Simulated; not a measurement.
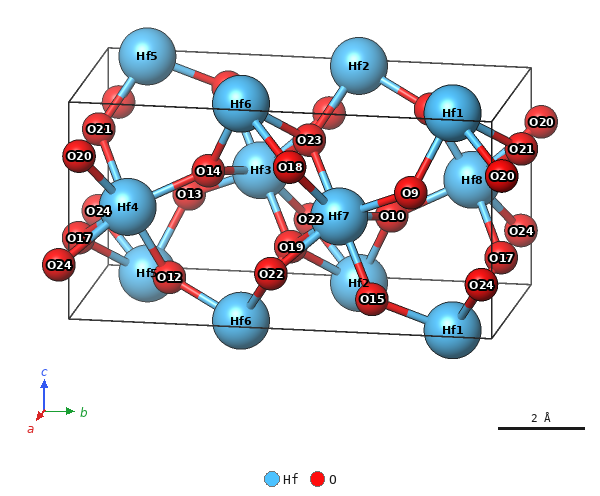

*The input geometry (ball-and-stick view of the cell of the calculation, seen slightly off an axis; atoms are numbered from 1 in the order of the input). An atom can appear more than once, as a periodic image.*

# Geometry relaxation, with input and output: HfO2 (part 1 of 3)

System: HfO2 (Pbca, 24 atoms in the cell).
Method: DFT r2SCAN, scalar-relativistic, plane waves, PAW, no spin polarisation.

The structure derives from an entry of the Crystallography Open Database. Figures and captions count atoms from 1; the log counts them from 0 in places.

### Input file
```yaml
crystal:
  lattice:
    - [5.0598, 0.0, 0.0]
    - [0.0, 10.0172, 0.0]
    - [0.0, 0.0, 5.2276]
  atoms:
    - { symbol: Hf, position: [0.7466, 0.8841, 0.9656] }
    - { symbol: Hf, position: [0.2466, 0.6159, 0.0344] }
    - { symbol: Hf, position: [0.2534, 0.3841, 0.5344] }
    - { symbol: Hf, position: [0.7534, 0.1159, 0.4656] }
    - { symbol: Hf, position: [0.2534, 0.1159, 0.0344] }
    - { symbol: Hf, position: [0.7534, 0.3841, 0.9656] }
    - { symbol: Hf, position: [0.7466, 0.6159, 0.4656] }
    - { symbol: Hf, position: [0.2466, 0.8841, 0.5344] }
    - { symbol: O, position: [0.862, 0.796, 0.62] }
    - { symbol: O, position: [0.362, 0.704, 0.38] }
    - { symbol: O, position: [0.138, 0.296, 0.88] }
    - { symbol: O, position: [0.638, 0.204, 0.12] }
    - { symbol: O, position: [0.138, 0.204, 0.38] }
    - { symbol: O, position: [0.638, 0.296, 0.62] }
    - { symbol: O, position: [0.862, 0.704, 0.12] }
    - { symbol: O, position: [0.362, 0.796, 0.88] }
    - { symbol: O, position: [0.51, 0.977, 0.25] }
    - { symbol: O, position: [0.01, 0.523, 0.75] }
    - { symbol: O, position: [0.49, 0.477, 0.25] }
    - { symbol: O, position: [0.99, 0.023, 0.75] }
    - { symbol: O, position: [0.49, 0.023, 0.75] }
    - { symbol: O, position: [0.99, 0.477, 0.25] }
    - { symbol: O, position: [0.51, 0.523, 0.75] }
    - { symbol: O, position: [0.01, 0.977, 0.25] }
basis:
  ecutwfc: 500
kpoints:
  mp_grid: { grid: [4, 2, 4] }
hamiltonian:
  xc: r2scan
scf:
  occupations: { method: gaussian, width: 0.1 }
output:
  forces: true
  stress: true
  eigenvalues: true
relax:
  adjacent_minimum: "off"
  f_tol: 0.05
  max_steps: 80
  cell: { stress_tol: 0.5 }
```

Run on 4 threads of Intel Xeon (Sapphire Rapids), 32 GiB of memory available, shared host.

Command:
```bash
dft run input.yaml --threads 4 --pin off --max-ram 10240MiB --backend cpu --events-out ev --progress --plain --runs-dir out
```

### The program's output
```
Engine: dft, x86_64-unknown-linux-gnu
Pseudopotentials: kind: paw
Pseudopotential: Hf, paw, valence charge 26, recommended cutoff 500 eV (meta_gga), Hf.paw
Pseudopotential: O, paw, valence charge 6, recommended cutoff 500 eV (meta_gga), O.paw
Functional definition: r2SCAN
  parameter k0 = 0.174
  parameter k1 = 0.065
  parameter a1 = 4.9479
  exchange = r2scan_x(k0 = k0, k1 = k1, a1 = a1)
  correlation = r2scan_c
Crystal: 24 atoms, lattice volume = 264.961 Å³
Basis set: ecut = 500 eV, 6753 PW (Γ), exchange–correlation on 160×300×160 points (64 copies of the dense FFT grid, shifted against one another)
Bands: 183, of which v1, the nominal top of the filled ones, is band 152 counted from 1 (151 counted from 0)
Symmetry: 8 space group operations
Space group: Pbca (ITA 61), of the structure as read, at distance tolerance 6.4e-5 Å
k-points: 18 of 32
Non-local potential: Hf, projectors of the file, l = 0: 3, l = 1: 2, l = 2: 2, l = 3: 3
Non-local potential: O, projectors of the file, l = 0: 2, l = 1: 2, l = 2: 1
PAW form: soft (Blöchl's): semilocal exchange-correlation on the pseudo side does not see the compensation charge
PAW frozen core: Hf, regenerated for the run's functional (the file was generated under x = pbe(κ = 0.804, μ = 0.2195149727645171), c = pbe(β = 0.06672455060314922))
PAW frozen core: O, regenerated for the run's functional (the file was generated under x = pbe(κ = 0.804, μ = 0.2195149727645171), c = pbe(β = 0.06672455060314922))
PAW one-centre angular grid: Hf, 974 points (default); XC on 160 Gauss nodes
PAW one-centre angular grid: O, 302 points (default); XC on 160 Gauss nodes
Initial density: superposition of atomic densities (neutral atoms: chi_scale 0, normalization atom), corrected by the library's trained network
Initial wavefunctions: pseudopotential atomic-orbital guess
Functional: x = r2scan, c = r2scan; τ floored in thin density (d = 2e-4 eV/Å³)
SCF iter   1: F=—  HF=-135010.153485 eV  |F-HF|=—  |Δ(HF+E_count)|=         —  Δρ=1.11e-2  dr2=2.73e-1  dr2_τ=1.67e0  ethr=1.77e-3  ⟨swp⟩=5.1  Hψ=10415  notcnv=0  defer=37
preconditioner: auto → Resta (q_TF=auto, 2.792 Å⁻¹)  ε∞=5.1  [insulator: Δε(μ)=5.097 eV  Ē_g=19.148 eV  σ=0.100 eV  W_gap=1.00  n_scr=104 (ndim 8)  ℏωp=38.7 eV  f_vac=0.023  D(μ)=0.00/eV (n_scr^D=0)  ε∞_Penn≈5.1]
SCF iter   2: F=—  HF=-135010.568647 eV  |F-HF|=—  |Δ(HF+E_count)|=   4.15e-1  Δρ=5.86e-3  dr2=7.04e-2  dr2_τ=1.09e-2  ethr=8.99e-5  ⟨swp⟩=2.0  Hψ=6656  notcnv=0  defer=436
SCF iter   3: F=—  HF=-135010.562424 eV  |F-HF|=—  |Δ(HF+E_count)|=   6.22e-3  Δρ=3.60e-3  dr2=1.52e-2  dr2_τ=3.44e-3  ethr=2.32e-5  ⟨swp⟩=2.0  Hψ=4701  notcnv=0  defer=436
SCF iter   4: F=—  HF=-135010.562608 eV  |F-HF|=—  |Δ(HF+E_count)|=   1.85e-4  Δρ=9.21e-4  dr2=1.75e-3  dr2_τ=3.07e-4  ethr=5.00e-6  ⟨swp⟩=2.0  Hψ=3866  notcnv=0  defer=436
SCF iter   5: F=—  HF=-135010.562715 eV  |F-HF|=—  |Δ(HF+E_count)|=   1.07e-4  Δρ=2.18e-4  dr2=6.47e-5  dr2_τ=1.45e-5  ethr=5.74e-7  ⟨swp⟩=2.0  Hψ=5450  notcnv=0  defer=436
SCF iter   6: F=—  HF=-135010.562234 eV  |F-HF|=—  |Δ(HF+E_count)|=   4.81e-4  Δρ=8.88e-5  dr2=1.79e-5  dr2_τ=3.12e-6  ethr=2.13e-8  ⟨swp⟩=2.0  Hψ=5018  notcnv=0  defer=436
SCF iter   7: F=—  HF=-135010.562235 eV  |F-HF|=—  |Δ(HF+E_count)|=   7.18e-7  Δρ=1.73e-5  dr2=6.15e-7  dr2_τ=9.01e-8  ethr=5.88e-9  ⟨swp⟩=2.0  Hψ=5018  notcnv=0  defer=436
SCF iter   8: F=-135010.562235 eV  HF=-135010.562235 eV  |F-HF|=8.73e-9  |Δ(HF+E_count)|=   2.58e-7  Δρ=5.38e-6  dr2=7.97e-8  dr2_τ=6.63e-9  ethr=3.29e-11  ⟨swp⟩=9.7  Hψ=14694  notcnv=0
SCF 1 converged in 8 iterations: F = -135010.562235 eV  dr2 = 7.97e-8
  greatest PAW one-centre occupation: 0.999 electrons in one spin orbital (limit 2), on the Hf atom at site 6 (counted from 0), in its partial waves of l = 3
relax step   1: F+E_penalty+E_count = -135010.56223508 eV  Δ(F+E_penalty+E_count) = +0.000e0 eV  max|allowed force component| = 1.260e0 eV/Å  Δτ_max = 0.0000 Å  P = -0.567 GPa  Ω = 264.961 Å³  (8 SCF iters, dr2 threshold 1.00e-7 eV, accepted)
Crystal: 24 atoms, lattice volume = 264.047 Å³
Basis set: ecut = 500 eV, 6697 PW (Γ), exchange–correlation on 160×300×160 points (64 copies of the dense FFT grid, shifted against one another)
Initial density: handed on by an earlier stage of this run
Initial wavefunctions: those handed on with the density
iter 1 solved again at ethr=1.73e-4 eV; its pass at ethr=3.10e-3 eV (dr2=5.26e-1 eV) is discarded
SCF iter   1: F=—  HF=-135009.468154 eV  |F-HF|=—  |Δ(HF+E_count)|=         —  Δρ=2.24e-2  dr2=5.30e-1  dr2_τ=1.11e1  ethr=1.73e-4  ⟨swp⟩=2.5  Hψ=15916  notcnv=0
preconditioner: auto → Resta (q_TF=auto, 2.793 Å⁻¹)  ε∞=5.2  [insulator: Δε(μ)=4.678 eV  Ē_g=18.969 eV  σ=0.100 eV  W_gap=1.00  n_scr=96 (ndim 8)  ℏωp=38.8 eV  f_vac=0.029  D(μ)=0.00/eV (n_scr^D=0)  ε∞_Penn≈5.2]
SCF iter   2: F=—  HF=-135010.542291 eV  |F-HF|=—  |Δ(HF+E_count)|=    1.07e0  Δρ=1.12e-2  dr2=1.11e-1  dr2_τ=2.20e-2  ethr=1.73e-4  ⟨swp⟩=2.0  Hψ=6588  notcnv=0
SCF iter   3: F=—  HF=-135010.543459 eV  |F-HF|=—  |Δ(HF+E_count)|=   1.17e-3  Δρ=2.45e-3  dr2=8.33e-3  dr2_τ=1.30e-3  ethr=3.63e-5  ⟨swp⟩=2.0  Hψ=6438  notcnv=0
SCF iter   4: F=—  HF=-135010.545479 eV  |F-HF|=—  |Δ(HF+E_count)|=   2.02e-3  Δρ=9.25e-4  dr2=1.45e-3  dr2_τ=3.19e-4  ethr=2.74e-6  ⟨swp⟩=2.0  Hψ=5454  notcnv=0
SCF iter   5: F=—  HF=-135010.545313 eV  |F-HF|=—  |Δ(HF+E_count)|=   1.67e-4  Δρ=1.89e-4  dr2=8.95e-5  dr2_τ=1.64e-5  ethr=4.77e-7  ⟨swp⟩=2.0  Hψ=5454  notcnv=0
SCF iter   6: F=—  HF=-135010.545359 eV  |F-HF|=—  |Δ(HF+E_count)|=   4.61e-5  Δρ=7.55e-5  dr2=1.24e-5  dr2_τ=2.10e-6  ethr=2.94e-8  ⟨swp⟩=2.0  Hψ=6030  notcnv=0
SCF iter   7: F=—  HF=-135010.545349 eV  |F-HF|=—  |Δ(HF+E_count)|=   1.03e-5  Δρ=4.57e-5  dr2=4.95e-6  dr2_τ=5.39e-7  ethr=7.89e-10  ⟨swp⟩=8.3  Hψ=16109  notcnv=0
SCF iter   8: F=-135010.545349 eV  HF=-135010.545349 eV  |F-HF|=4.89e-9  |Δ(HF+E_count)|=   1.07e-7  Δρ=1.06e-5  dr2=2.97e-7  dr2_τ=1.67e-8  ethr=7.89e-10  ⟨swp⟩=5.0  Hψ=13548  notcnv=0
SCF 2 converged in 8 iterations: F = -135010.545349 eV  dr2 = 2.97e-7
relax step   2: F+E_penalty+E_count = -135010.54534871 eV  Δ(F+E_penalty+E_count) = +1.689e-2 eV  max|allowed force component| = 8.194e-1 eV/Å  Δτ_max = 0.1127 Å  P = +0.154 GPa  Ω = 264.047 Å³  energy of the carried Pulay correction = +4.871e-4 eV  (8 SCF iters, dr2 threshold 2.40e-6 eV, rejected (line search))
Crystal: 24 atoms, lattice volume = 263.225 Å³
Basis set: ecut = 500 eV, 6669 PW (Γ), exchange–correlation on 160×300×160 points (64 copies of the dense FFT grid, shifted against one another)
iter 1 solved again at ethr=1.49e-4 eV; its pass at ethr=3.10e-3 eV (dr2=4.54e-1 eV) is discarded
SCF iter   1: F=—  HF=-135009.951801 eV  |F-HF|=—  |Δ(HF+E_count)|=         —  Δρ=1.98e-2  dr2=4.58e-1  dr2_τ=7.79e0  ethr=1.49e-4  ⟨swp⟩=2.3  Hψ=15248  notcnv=0
preconditioner: auto → Resta (q_TF=auto, 2.795 Å⁻¹)  ε∞=5.2  [insulator: Δε(μ)=4.963 eV  Ē_g=19.024 eV  σ=0.100 eV  W_gap=1.00  n_scr=104 (ndim 8)  ℏωp=38.8 eV  f_vac=0.027  D(μ)=0.00/eV (n_scr^D=0)  ε∞_Penn≈5.2]
SCF iter   2: F=—  HF=-135011.038488 eV  |F-HF|=—  |Δ(HF+E_count)|=    1.09e0  Δρ=9.86e-3  dr2=9.36e-2  dr2_τ=1.61e-2  ethr=1.49e-4  ⟨swp⟩=2.0  Hψ=6588  notcnv=0
SCF iter   3: F=—  HF=-135011.035769 eV  |F-HF|=—  |Δ(HF+E_count)|=   2.72e-3  Δρ=2.33e-3  dr2=7.51e-3  dr2_τ=1.27e-3  ethr=3.08e-5  ⟨swp⟩=2.0  Hψ=6397  notcnv=0
SCF iter   4: F=—  HF=-135011.037577 eV  |F-HF|=—  |Δ(HF+E_count)|=   1.81e-3  Δρ=8.05e-4  dr2=1.10e-3  dr2_τ=2.05e-4  ethr=2.47e-6  ⟨swp⟩=2.0  Hψ=5444  notcnv=0
SCF iter   5: F=—  HF=-135011.038091 eV  |F-HF|=—  |Δ(HF+E_count)|=   5.14e-4  Δρ=1.92e-4  dr2=6.68e-5  dr2_τ=1.06e-5  ethr=3.61e-7  ⟨swp⟩=2.0  Hψ=5454  notcnv=0
SCF iter   6: F=—  HF=-135011.038151 eV  |F-HF|=—  |Δ(HF+E_count)|=   6.08e-5  Δρ=5.80e-5  dr2=8.22e-6  dr2_τ=1.21e-6  ethr=2.20e-8  ⟨swp⟩=2.0  Hψ=5732  notcnv=0
SCF iter   7: F=—  HF=-135011.037617 eV  |F-HF|=—  |Δ(HF+E_count)|=   5.35e-4  Δρ=3.61e-5  dr2=2.83e-6  dr2_τ=3.56e-7  ethr=2.70e-9  ⟨swp⟩=2.0  Hψ=6030  notcnv=0
SCF iter   8: F=—  HF=-135011.037615 eV  |F-HF|=—  |Δ(HF+E_count)|=   1.23e-6  Δρ=1.18e-5  dr2=3.25e-7  dr2_τ=1.61e-8  ethr=9.32e-10  ⟨swp⟩=2.0  Hψ=6019  notcnv=0
SCF iter   9: F=—  HF=-135011.037615 eV  |F-HF|=—  |Δ(HF+E_count)|=   5.09e-9  Δρ=4.54e-6  dr2=4.77e-8  dr2_τ=6.16e-9  ethr=1.07e-10  ⟨swp⟩=2.0  Hψ=6030  notcnv=0
SCF iter  10: F=-135011.037615 eV  HF=-135011.037615 eV  |F-HF|=0.00e0  |Δ(HF+E_count)|=   7.48e-9  Δρ=9.18e-7  dr2=1.85e-9  dr2_τ=3.18e-10  ethr=7.89e-12  ⟨swp⟩=5.7  Hψ=12889  notcnv=0
SCF 3 converged in 10 iterations: F = -135011.037615 eV  dr2 = 1.85e-9
relax step   3: F+E_penalty+E_count = -135011.03761531 eV  Δ(F+E_penalty+E_count) = -4.754e-1 eV  max|allowed force component| = 4.363e-1 eV/Å  Δτ_max = 0.0564 Å  P = +1.545 GPa  Ω = 263.225 Å³  energy of the carried Pulay correction = +9.268e-4 eV  (10 SCF iters, accepted)
Crystal: 24 atoms, lattice volume = 264.441 Å³
Basis set: ecut = 500 eV, 6741 PW (Γ), exchange–correlation on 160×300×160 points (64 copies of the dense FFT grid, shifted against one another)
iter 1 solved again at ethr=4.35e-6 eV; its pass at ethr=3.10e-3 eV (dr2=1.32e-2 eV) is discarded
SCF iter   1: F=—  HF=-135011.071530 eV  |F-HF|=—  |Δ(HF+E_count)|=         —  Δρ=3.25e-3  dr2=1.26e-2  dr2_τ=3.94e-1  ethr=4.35e-6  ⟨swp⟩=2.7  Hψ=12514  notcnv=0
preconditioner: auto → Resta (q_TF=auto, 2.792 Å⁻¹)  ε∞=5.2  [insulator: Δε(μ)=4.891 eV  Ē_g=19.017 eV  σ=0.100 eV  W_gap=1.00  n_scr=104 (ndim 8)  ℏωp=38.8 eV  f_vac=0.034  D(μ)=0.00/eV (n_scr^D=0)  ε∞_Penn≈5.2]
SCF iter   2: F=—  HF=-135011.102394 eV  |F-HF|=—  |Δ(HF+E_count)|=   3.09e-2  Δρ=1.66e-3  dr2=4.02e-3  dr2_τ=4.54e-4  ethr=4.16e-6  ⟨swp⟩=2.0  Hψ=6188  notcnv=0
SCF iter   3: F=—  HF=-135011.102313 eV  |F-HF|=—  |Δ(HF+E_count)|=   8.12e-5  Δρ=5.19e-4  dr2=5.02e-4  dr2_τ=9.35e-5  ethr=1.32e-6  ⟨swp⟩=2.0  Hψ=5398  notcnv=0
SCF iter   4: F=—  HF=-135011.101889 eV  |F-HF|=—  |Δ(HF+E_count)|=   4.23e-4  Δρ=2.13e-4  dr2=7.18e-5  dr2_τ=1.91e-5  ethr=1.65e-7  ⟨swp⟩=2.0  Hψ=6030  notcnv=0
SCF iter   5: F=—  HF=-135011.101927 eV  |F-HF|=—  |Δ(HF+E_count)|=   3.72e-5  Δρ=9.59e-5  dr2=1.33e-5  dr2_τ=1.72e-6  ethr=2.36e-8  ⟨swp⟩=2.0  Hψ=5650  notcnv=0
SCF iter   6: F=—  HF=-135011.101936 eV  |F-HF|=—  |Δ(HF+E_count)|=   8.93e-6  Δρ=4.49e-5  dr2=3.62e-6  dr2_τ=5.71e-7  ethr=4.39e-9  ⟨swp⟩=2.0  Hψ=6030  notcnv=0
SCF iter   7: F=-135011.101936 eV  HF=-135011.101936 eV  |F-HF|=6.41e-8  |Δ(HF+E_count)|=   4.94e-7  Δρ=9.52e-6  dr2=1.57e-7  dr2_τ=1.58e-8  ethr=7.89e-10  ⟨swp⟩=8.2  Hψ=14045  notcnv=0
SCF 4 converged in 7 iterations: F = -135011.101936 eV  dr2 = 1.57e-7
  greatest PAW one-centre occupation: 0.999 electrons in one spin orbital (limit 2), on the Hf atom at site 5 (counted from 0), in its partial waves of l = 3
relax step   4: F+E_penalty+E_count = -135011.10193609 eV  Δ(F+E_penalty+E_count) = -6.432e-2 eV  max|allowed force component| = 6.792e-2 eV/Å  Δτ_max = 0.0233 Å  P = +0.502 GPa  Ω = 264.441 Å³  energy of the carried Pulay correction = +2.768e-4 eV  (7 SCF iters, dr2 threshold 2.40e-6 eV, accepted)
Crystal: 24 atoms, lattice volume = 265.038 Å³
Basis set: ecut = 500 eV, 6761 PW (Γ), exchange–correlation on 160×300×160 points (64 copies of the dense FFT grid, shifted against one another)
iter 1 solved again at ethr=1.20e-6 eV; its pass at ethr=3.10e-3 eV (dr2=3.66e-3 eV) is discarded
SCF iter   1: F=—  HF=-135011.094879 eV  |F-HF|=—  |Δ(HF+E_count)|=         —  Δρ=1.54e-3  dr2=3.46e-3  dr2_τ=5.32e-2  ethr=1.20e-6  ⟨swp⟩=2.8  Hψ=12081  notcnv=0
preconditioner: auto → Resta (q_TF=auto, 2.791 Å⁻¹)  ε∞=5.1  [insulator: Δε(μ)=4.898 eV  Ē_g=19.014 eV  σ=0.100 eV  W_gap=1.00  n_scr=104 (ndim 8)  ℏωp=38.7 eV  f_vac=0.035  D(μ)=0.00/eV (n_scr^D=0)  ε∞_Penn≈5.1]
SCF iter   2: F=—  HF=-135011.105007 eV  |F-HF|=—  |Δ(HF+E_count)|=   1.01e-2  Δρ=7.78e-4  dr2=8.18e-4  dr2_τ=9.07e-5  ethr=1.14e-6  ⟨swp⟩=2.0  Hψ=6030  notcnv=0
SCF iter   3: F=—  HF=-135011.104409 eV  |F-HF|=—  |Δ(HF+E_count)|=   5.99e-4  Δρ=1.82e-4  dr2=5.13e-5  dr2_τ=9.34e-6  ethr=2.69e-7  ⟨swp⟩=2.2  Hψ=5878  notcnv=0
SCF iter   4: F=—  HF=-135011.104424 eV  |F-HF|=—  |Δ(HF+E_count)|=   1.50e-5  Δρ=7.99e-5  dr2=8.99e-6  dr2_τ=2.43e-6  ethr=1.69e-8  ⟨swp⟩=2.0  Hψ=6030  notcnv=0
SCF iter   5: F=—  HF=-135011.104426 eV  |F-HF|=—  |Δ(HF+E_count)|=   2.25e-6  Δρ=3.23e-5  dr2=1.18e-6  dr2_τ=2.14e-7  ethr=2.96e-9  ⟨swp⟩=2.0  Hψ=5882  notcnv=0
SCF iter   6: F=-135011.104427 eV  HF=-135011.104427 eV  |F-HF|=1.29e-8  |Δ(HF+E_count)|=   8.84e-7  Δρ=1.25e-5  dr2=2.46e-7  dr2_τ=4.58e-8  ethr=3.43e-10  ⟨swp⟩=8.9  Hψ=15690  notcnv=0
SCF 5 converged in 6 iterations: F = -135011.104427 eV  dr2 = 2.46e-7
relax step   5: F+E_penalty+E_count = -135011.10442693 eV  Δ(F+E_penalty+E_count) = -2.491e-3 eV  max|allowed force component| = 2.558e-2 eV/Å  Δτ_max = 0.0075 Å  P = +0.095 GPa  Ω = 265.038 Å³  energy of the carried Pulay correction = -4.075e-5 eV  (6 SCF iters, dr2 threshold 1.04e-6 eV, accepted)
Initial wavefunctions: pseudopotential atomic-orbital guess (no wavefunctions were taken with the density)
iter 1 solved again at ethr=3.30e-8 eV; its pass at ethr=3.10e-3 eV (dr2=1.00e-4 eV) is discarded
SCF iter   1: F=—  HF=-135011.104980 eV  |F-HF|=—  |Δ(HF+E_count)|=         —  Δρ=4.28e-5  dr2=3.18e-7  dr2_τ=5.14e-8  ethr=3.30e-8  ⟨swp⟩=4.0  Hψ=20244  notcnv=0
preconditioner: auto → Resta (q_TF=auto, 2.791 Å⁻¹)  ε∞=5.1  [insulator: Δε(μ)=4.895 eV  Ē_g=19.016 eV  σ=0.100 eV  W_gap=1.00  n_scr=104 (ndim 8)  ℏωp=38.7 eV  f_vac=0.035  D(μ)=0.00/eV (n_scr^D=0)  ε∞_Penn≈5.1]
SCF iter   2: F=—  HF=-135011.104510 eV  |F-HF|=—  |Δ(HF+E_count)|=   4.70e-4  Δρ=2.15e-5  dr2=7.08e-8  dr2_τ=5.99e-7  ethr=1.04e-10  ⟨swp⟩=2.0  Hψ=6030  notcnv=0
SCF iter   3: F=—  HF=-135011.104514 eV  |F-HF|=—  |Δ(HF+E_count)|=   3.47e-6  Δρ=4.99e-6  dr2=1.37e-8  dr2_τ=2.71e-8  ethr=7.89e-12  ⟨swp⟩=6.8  Hψ=10397  notcnv=0
SCF iter   4: F=-135011.104514 eV  HF=-135011.104514 eV  |F-HF|=1.55e-8  |Δ(HF+E_count)|=   1.49e-7  Δρ=1.47e-6  dr2=8.64e-10  dr2_τ=2.59e-9  ethr=4.51e-12  ⟨swp⟩=3.2  Hψ=8936  notcnv=0
SCF 6 converged in 4 iterations: F = -135011.104514 eV  dr2 = 8.64e-10
  greatest PAW one-centre occupation: 0.999 electrons in one spin orbital (limit 2), on the Hf atom at site 4 (counted from 0), in its partial waves of l = 3
relax step   6: F+E_penalty+E_count = -135011.10451402 eV  Δ(F+E_penalty+E_count) = -8.709e-5 eV  max|allowed force component| = 2.568e-2 eV/Å  Δτ_max = 0.0000 Å  P = +0.095 GPa  Ω = 265.038 Å³  stress off target by 1.25e-1 GPa  SCF on the basis re-selected at this cell (its energy is not comparable with the rows above)  (4 SCF iters)
```

Timing: the r2SCAN cell relaxation behind this (24 atoms in its input) needed 4 min on 4 threads of Intel Xeon Platinum 8488C (Sapphire Rapids). The machine was shared, and the program was a development build.
